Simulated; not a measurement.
# AgI: zone-centre modes as displacements

AgI, hexagonal, space group P6₃mc (No. 186), a = 4.486 Å and c = 7.340 Å. The arrows show how the atoms move in one of the vibrations at the zone centre; half a period later all arrows turn round. Modes computed with LDA by linear response (a plane-wave cutoff of 420 eV and 6 × 6 × 4 k-points), at the computed lattice constants.

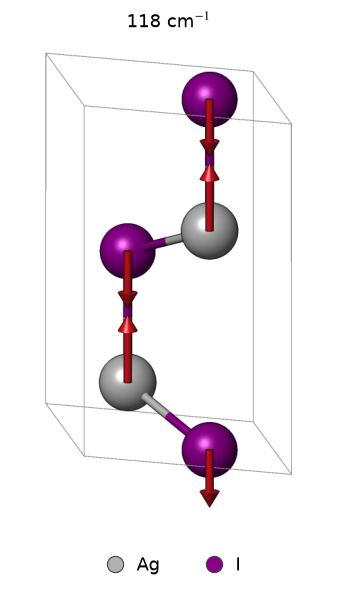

The mode at 118 cm⁻¹: Ag has 54 % of the kinetic energy. It absorbs infrared light. For polar vibrations these are the transverse frequencies; the longitudinal partner, which the crystal's own electric field lifts, lies higher.

Measured cost: 59 s on 8 threads of Intel Xeon at 2.70GHz, shared host (DFPT phonons, LDA, AgI, 4 atoms, k-mesh 6×6×4, cutoff 420 eV).
